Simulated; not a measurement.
SnPHO3 (Cc), computed twice by G0W0.

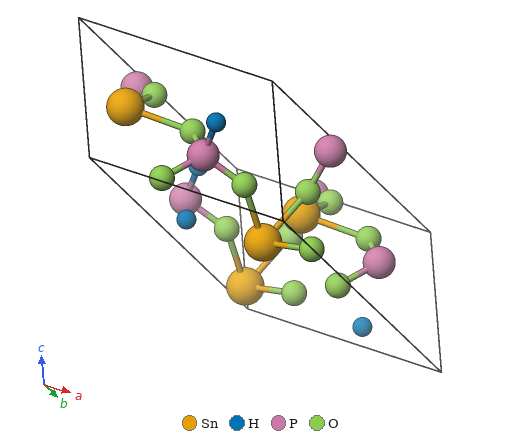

The structure (tin orange, hydrogen blue, phosphorus pink, oxygen green). Bonds to atoms that aren't drawn are left out. Some periodic images of atoms are drawn too.

```yaml
crystal:
  lattice:
    - [3.53785, -6.17340, 0.00000]
    - [3.53785, 6.17340, 0.00000]
    - [-2.40645, 0.00000, 4.01611]
  atoms:
    - { symbol: Sn, position: [0.03463, 0.75762, 0.94131] }
    - { symbol: Sn, position: [0.75762, 0.03463, 0.44131] }
    - { symbol: H, position: [0.41254, 0.30196, 0.89693] }
    - { symbol: H, position: [0.30196, 0.41254, 0.39693] }
    - { symbol: P, position: [0.63862, 0.36570, 0.10893] }
    - { symbol: P, position: [0.36570, 0.63862, 0.60893] }
    - { symbol: O, position: [0.76269, 0.60704, 0.41906] }
    - { symbol: O, position: [0.60704, 0.76269, 0.91906] }
    - { symbol: O, position: [0.56563, 0.14316, 0.17399] }
    - { symbol: O, position: [0.14316, 0.56563, 0.67399] }
    - { symbol: O, position: [0.79227, 0.39886, 0.91665] }
    - { symbol: O, position: [0.39886, 0.79227, 0.41665] }
```

Geometry: measured cell, ions relaxed with PBE. The runs that relaxed it are not among those shown.

The first (start LDA, 2×2×4 mesh, 398 empty bands, screening to 100 eV, PAW set soft_1 files; 1 × NVIDIA H100 80GB HBM3 (shared by 6 runs) with 2 threads of AMD EPYC 7R13 (Zen 3), shared host) gave, on its mesh: starting gap 3.48 eV, G0W0 gap 5.13 eV, RPA ε∞ (mean) 3.51, 17 s.

The second changes start from LDA to PBE and frequency model from contour deformation to plasmon pole. What does it give?

It gave: starting gap 3.60 eV, G0W0 gap 5.20 eV, RPA ε∞ (mean) 3.39, 35 s. The G0W0 gap moves by +0.07 eV, +0.11 eV from the start and −0.04 eV from the correction. Σc changes by +0.04 eV at the valence top and +0.11 eV at the conduction bottom, and Σx − Vxc between them by −0.12 eV.

Limits: not at the basis limit; no spin-orbit coupling; coarse k mesh.

[Paths, hosts, dates, memory and timing lines, banners, echoed tables and standing remarks are left out of the program output.]

[Logs are printed without paths, hosts, clocks, repeated set-up lines and the standing remarks that a program may print on its own settings, such as how far it seeks lower states.]

[Runs of the session that timed out or met a known fault of the program may be left out.]

[Cells called generated may have been cut or substituted from an entry of the Crystallography Open Database or the Materials Project.]

[Hosts, paths, dates, database ids (printed as entryN), source tags and the programs' standing remarks are cut or masked in the printed files.]
